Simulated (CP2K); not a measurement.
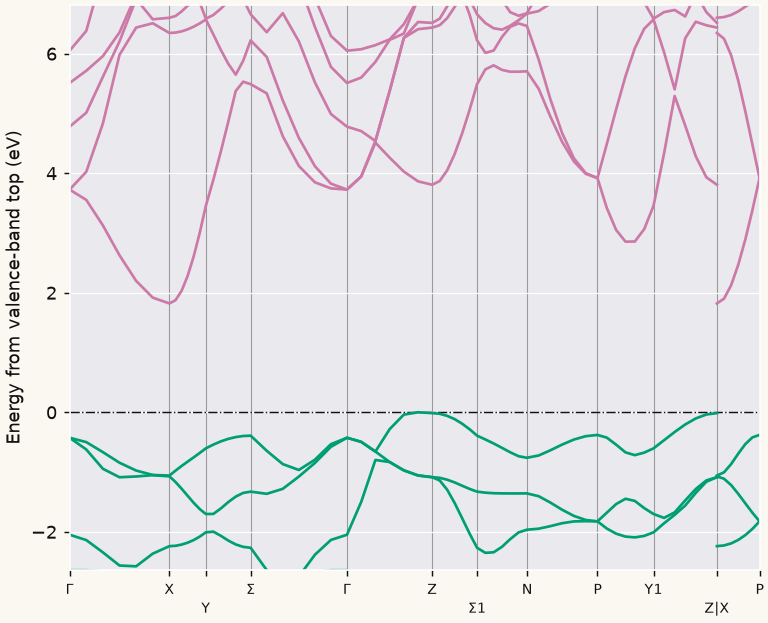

Band structure. Energies are counted from the top of the valence band. The path has few k points, so lines between them are rough.

Which Bravais lattice do the labels of the path belong to?

A body-centred tetragonal lattice: the path Γ–X–Y–Σ–Γ–Z–Σ1–N–P–Y1–Z|X–P runs through the special points of its Brillouin zone.

The CP2K input:

```
&GLOBAL
  PROJECT cac2_bands
  RUN_TYPE ENERGY
  PRINT_LEVEL LOW
&END GLOBAL
&FORCE_EVAL
  METHOD QS
  &DFT
    BASIS_SET_FILE_NAME BASIS_MOLOPT_UZH
    POTENTIAL_FILE_NAME POTENTIAL_UZH
    &MGRID
      CUTOFF 675
      REL_CUTOFF 60
      NGRIDS 5
    &END MGRID
    &QS
      METHOD GPW
      EPS_DEFAULT 1.0E-9
    &END QS
    &KPOINTS
      SCHEME MONKHORST-PACK 10 10 10
      GAMMA_CENTERED T
      SYMMETRY T
      SYMMETRY_BACKEND SPGLIB
    &END KPOINTS
    &SCF
      SCF_GUESS ATOMIC
      EPS_SCF 1.0E-6
      MAX_SCF 100
      ADDED_MOS 12
      CHOLESKY OFF
      EPS_EIGVAL 1.0E-7
      &DIAGONALIZATION ON
        ALGORITHM STANDARD
      &END DIAGONALIZATION
      &MIXING ON
        METHOD BROYDEN_MIXING
        ALPHA 0.4
        BETA 1.5
        NBUFFER 8
      &END MIXING
      &SMEAR ON
        METHOD FERMI_DIRAC
        ELECTRONIC_TEMPERATURE [K] 300.557
      &END SMEAR
    &END SCF
    &XC
      &XC_FUNCTIONAL
        &MGGA_X_TB09
        &END MGGA_X_TB09
        &LDA_C_PW
        &END LDA_C_PW
      &END XC_FUNCTIONAL
    &END XC
    &PRINT
      &KPOINTS ON
      &END KPOINTS
      &MULLIKEN ON
      &END MULLIKEN
      &MO ON
        ENERGIES T
        OCCUPATION_NUMBERS T
        &EACH
          QS_SCF 0
        &END EACH
        ADD_LAST NUMERIC
      &END MO
      &BAND_STRUCTURE
        FILE_NAME bands.bs
        ADDED_MOS 2
        &KPOINT_SET
          UNITS B_VECTOR
          NPOINTS 6
          SPECIAL_POINT GAMMA 0.00000000 0.00000000 0.00000000
          SPECIAL_POINT X 0.50000000 -0.50000000 0.00000000
          SPECIAL_POINT Y 0.50000000 -0.50000000 0.18245014
          SPECIAL_POINT S 0.34122507 -0.34122507 0.34122507
          SPECIAL_POINT GAMMA 0.00000000 0.00000000 0.00000000
          SPECIAL_POINT Z 0.50000000 0.50000000 -0.50000000
          SPECIAL_POINT S1 0.65877493 0.34122507 -0.34122507
          SPECIAL_POINT N 0.50000000 0.00000000 0.00000000
          SPECIAL_POINT P 0.75000000 -0.25000000 -0.25000000
          SPECIAL_POINT Y1 0.81754986 0.18245014 -0.50000000
          SPECIAL_POINT Z 0.50000000 0.50000000 -0.50000000
        &END KPOINT_SET
        &KPOINT_SET
          UNITS B_VECTOR
          NPOINTS 6
          SPECIAL_POINT X 0.50000000 -0.50000000 0.00000000
          SPECIAL_POINT P 0.75000000 -0.25000000 -0.25000000
        &END KPOINT_SET
      &END BAND_STRUCTURE
    &END PRINT
  &END DFT
  &SUBSYS
    &CELL
      ABC 4.2114770037 4.2114770037 4.2114770038
      ALPHA_BETA_GAMMA 125.3171103507 125.3171103500 81.0134475243
      PERIODIC XYZ
    &END CELL
    &COORD
      Ca  0.0000000000 0.0000000000 0.0000000000
      C   1.9579893658 1.6726783223 0.0000000000
      C   2.9113314926 2.4871029238 0.0000000000
    &END COORD
    &KIND Ca
      BASIS_SET TZVP-MOLOPT-PBE-GTH-q10
      POTENTIAL GTH-PBE-q10
    &END KIND
    &KIND C
      BASIS_SET TZVP-MOLOPT-PBE-GTH-q4
      POTENTIAL GTH-PBE-q4
    &END KIND
    &PRINT
      &ATOMIC_COORDINATES ON
      &END ATOMIC_COORDINATES
      &CELL ON
      &END CELL
    &END PRINT
  &END SUBSYS
  &PRINT
    &FORCES ON
    &END FORCES
  &END PRINT
&END FORCE_EVAL
```

System: CaC2, space group I4/mmm, 3 atoms in the primitive cell.

CP2K; TB-mBJ, POTENTIAL_UZH Ca GTH-PBE-q10, C GTH-PBE-q4; TZVP-MOLOPT-PBE-GTH basis, no spin polarisation, no spin-orbit coupling, 10×10×10 k mesh, Fermi-Dirac smearing of 0.026 eV.

Metal, semiconductor or insulator, and what is the gap?

A semiconductor. The gap along this path is 1.82 eV and indirect, from the valence-band top between Γ and Z to the conduction-band bottom at X; the smallest direct gap is 2.85 eV, between X and Y. At Z the top valence band lies only 0.01 eV lower.

How much do the top valence band and the lowest conduction band disperse along the path?

The top valence band spans 1.1 eV and the lowest conduction band 4.0 eV.

What are the direct gaps at Y, Σ1 and X?

The direct gaps are 4.06 eV at Y, 5.88 eV at Σ1 and 2.88 eV at X.

This is a model potential without an energy functional, so only levels have meaning. The potentials were made for another functional. The basis of atomic orbitals isn't converged, which shifts gaps and empty levels. The cell comes from a database of computed structures, and whether it is the stable form of this composition wasn't checked. In reduced coordinates of the cell that was run, X is (0.5, −0.5, 0), Y is (0.5, −0.5, 0.182), Σ is (0.341, −0.341, 0.341), Z is (0.5, 0.5, −0.5), Σ1 is (0.659, 0.341, −0.341), N is (0.5, 0, 0), P is (0.75, −0.25, −0.25) and Y1 is (0.818, 0.182, −0.5).

Cost: a run of the TB-mBJ band structure behind this (3 atoms in its input) needed 1.8 min (wall time) on one thread of Arm Neoverse V2. Launch command: `OMP_NUM_THREADS=1 cp2k.psmp -i cac2_bands.inp -o cac2_bands.out`. The host was shared, so the time is rough.
